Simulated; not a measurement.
# C (R-3m): spin response to a magnetic field in Python

The task is the spin response to a magnetic field, for C (R-3m).

All numbers are computed with the Python package of the program. Level of theory: DFT PBEsol, plane waves, PAW.

### Step 1. The system

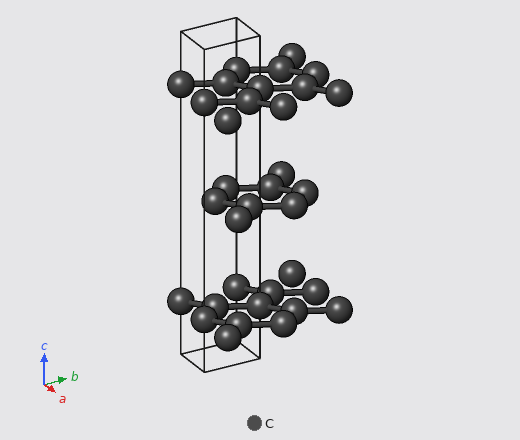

The structure that the script starts from, seen slightly off an axis (carbon dark grey). 2×2×1 cells are drawn. The cell is the conventional one. Atoms on cell faces are repeated.

The script holds or builds the structure itself.

### Step 2. Script

c.py reads:

```python
"""Response of the spins of C to a Zeeman field."""

import dft as az
import numpy as np
from pymatgen.core import Lattice, Structure
from pymatgen.io.ase import AseAtomsAdaptor


def main() -> None:
    pmg_structure = Structure(
        Lattice([(1.22803, 0.709, 3.34701), (-1.22803, 0.709, 3.34701), (0.0, -1.41801, 3.34701)]),
        ["C", "C"],
        [
            (0.836, 0.836, 0.836),
            (0.164, 0.164, 0.164),
        ],
    )
    structure = az.Crystal.from_ase(AseAtomsAdaptor.get_atoms(pmg_structure))

    model = (
        structure.calculation()
        .functional("pbesol")
        .pseudopotentials("paw")
        .basis(41 * az.Ry)
        .kpoints(spacing=0.26)
        .occupations("Fermi-Dirac", width=0.1)
        .spin("collinear")
    )
    # the field acts on the spins alone; such large fields lift the response over the noise
    rows = []
    for tesla in [-200, 0, 200]:
        summary = (model.magnetic_field(tesla) if tesla else model).run().report
        rows.append((tesla, summary["magnetization_mub"], summary["free_energy_ev"], summary["components"].get("e_zeeman", 0.0)))
    print("         B (T)      moment muB            F eV  Zeeman term eV")
    for row in rows:
        print(f"{str(row[0]):>14s}  {row[1]:14.4f}  {row[2]:14.5f}  {row[3]:14.5f}")
    slope = np.polyfit([row[0] for row in rows], [row[1] for row in rows], 1)[0]
    print(f"dM/dB = {1000 * slope:.4f} muB per 1000 T per cell")


if __name__ == "__main__":
    main()
```

### Step 3. What the engine is handed

The package turns the script's settings into the engine's input (first run):

```yaml
crystal:
  lattice:
    - [1.22803, 0.709, 3.34701]
    - [-1.22803, 0.709, 3.34701]
    - [0.0, -1.41801, 3.34701]
  atoms:
    - { symbol: C, position: [0.836, 0.836, 0.836] }
    - { symbol: C, position: [0.164, 0.164, 0.16399999999999998] }
basis:
  ecutwfc: 557.833418042754
kpoints:
  mp_grid:
    kspacing: 0.26
hamiltonian:
  xc: pbesol
  pseudopotentials:
    kind: paw
magnetization:
  spin_polarized: true
  magnetic_field: -200.0
scf:
  occupations:
    method: fermi_dirac
    width: 0.1
```

### Step 4. Launch

Launch:

```bash
$ python c.py
```

Output:

```text
RunWarning: this spin-polarised run has no starting moment large enough to seed its density, so its SCF can try parallel moments of its own, which can die out, and starts no order whose moments cancel. Behind that start scf.lower_state_search: light tries no [...]
         B (T)      moment muB            F eV  Zeeman term eV
          -200         -0.0001      -493.35955        -0.00000
             0          0.0000      -493.35955         0.00000
           200          0.0001      -493.35955        -0.00000
dM/dB = 0.0006 muB per 1000 T per cell
```

(Warnings from the package without file and line, shortened.)

Run time: 10 s. Hardware: 1 thread of Intel Xeon Gold 6455B (Sapphire Rapids), shared host; peak memory 0.47 GiB.

### Step 5. Inputs of later runs

The engine's inputs for the other runs:

Run 2, against run 1:

```diff
@@ -20 +19,0 @@
-  magnetic_field: -200.0
```

Run 3, against run 1:

```diff
@@ -20 +20 @@
-  magnetic_field: -200.0
+  magnetic_field: 200.0
```

### Step 6. The runs side by side

One row for each of the 3 runs:

| run | field (T) | energy from run 3 (meV/atom) | SCF cycles | CPU time (s) |
| --- | --- | --- | --- | --- |
| 1 | -200.0 | 0.00 | 14 | 3.9 |
| 2 | 0.0 | 0.00 | 9 | 1.7 |
| 3 | 200.0 | 0.00 | 14 | 3.6 |

Energies are free energies F = E - TS of the smeared occupations. 

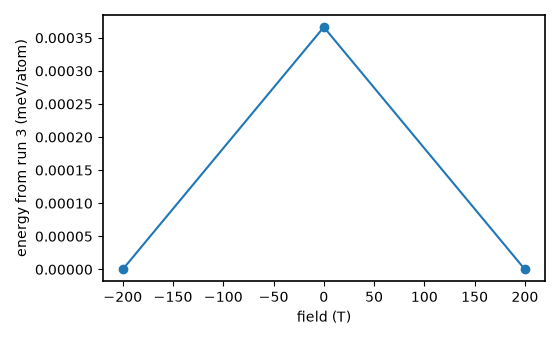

Energy against field; lines join the points.

### Step 7. Summary of results

| quantity | value |
| --- | --- |
| dM/dB | 0.0006 μB per 1000 T per cell |
| runs compared | 3 |
| range of energy | 0.00 meV/atom |

In words: All 3 runs converged (9 to 14 cycles). Orbital magnetism is left out. The response of a metal hangs strongly on mesh and smearing, and a straight-line fit holds only where the moment is linear in the field.
